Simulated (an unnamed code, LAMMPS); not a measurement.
**What do other settings change for free surface of aqueous N(CH3)4+ and formate, 4.3 mol of salt per kg of water at 300 K (180 atoms)?**

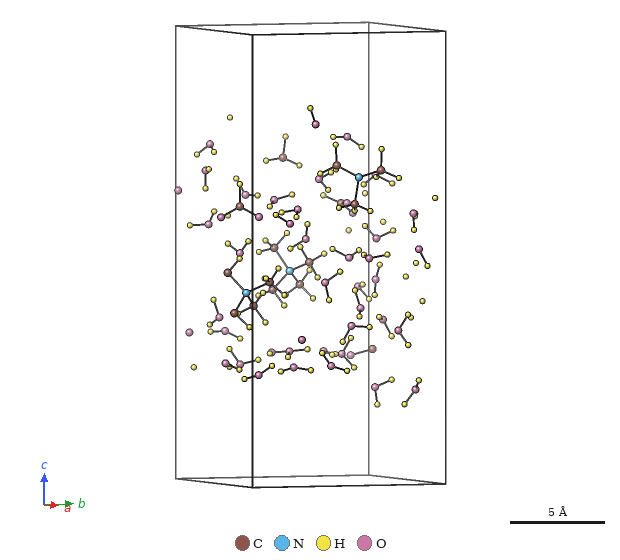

The cell (carbon brown, nitrogen blue, hydrogen yellow, oxygen pink). Bonds to atoms that aren't drawn are left out. Some periodic images of atoms are drawn too.

The cell holds 180 atoms: 15 C, 3 N, 117 H and 45 O. Cell: a = 11.092 Å, b = 11.092 Å, c = 24.166 Å, α = 90.0°, β = 90.0°, γ = 90.0°. 39 H2O, 3 N(CH3)4+, 3 formate placed at random, at 1.01 g/cm³, as a film with 10 Å of vacuum; overlaps pushed apart, then 10 ps at 340 K with MMFF94 bonds, angles, torsions, charges and radii (Halgren, J. Comput. Chem. 17, 490 (1996)) in harmonic and 12-6 forms; SPC/E water (Berendsen, Grigera and Straatsma, J. Phys. Chem. 91, 6269 (1987)). Snapshot after 20 ps at 300 K and fixed volume. Vacuum lies along c.

Geometry: as in the input.

Reference run: Kohn-Sham DFT, PBE+D4, PAW (set soft_2), plane waves (unnamed code), cutoff 420 eV, Γ point, fixed occupations.

```
r.m.s. force component                           : 0.7194 eV/Å
gap (highest filled to lowest empty level) : 3.071 eV
SCF cycles                                       : 9
time                                             : 26 s on 8 threads of Intel Xeon Platinum 8259CL at 2.50GHz (Skylake/Cascade Lake), shared host
```

Variants, in no order:
A. k-mesh 2×2×1
B. functional LDA (no dispersion)
C. own harder PAW set (930 eV)

Q: Order the variants from the smallest to the largest r.m.s. change of the forces.

A, C, B.

```
                          variant  Δ force, r.m.s. (meV/Å)  share of r.m.s. force (%)
                  A. k-mesh 2×2×1                     1.37                      0.191
   C. own harder PAW set (930 eV)                     9.93                       1.38
B. functional LDA (no dispersion)                      214                       29.8
```

[Logs are printed without paths, hosts, clocks, repeated set-up lines and the standing remarks that a program may print on its own settings, such as how far it seeks lower states.]

[Hosts, paths, dates, database ids (printed as entryN), source tags and the programs' standing remarks are cut or masked in the printed files.]

[The MMFF94 radii named for the starting cell were scaled by 0.96; in molecules described by MMFF94, hydrogen bound to N, O or S took a small fixed 12-6 site in their place.]
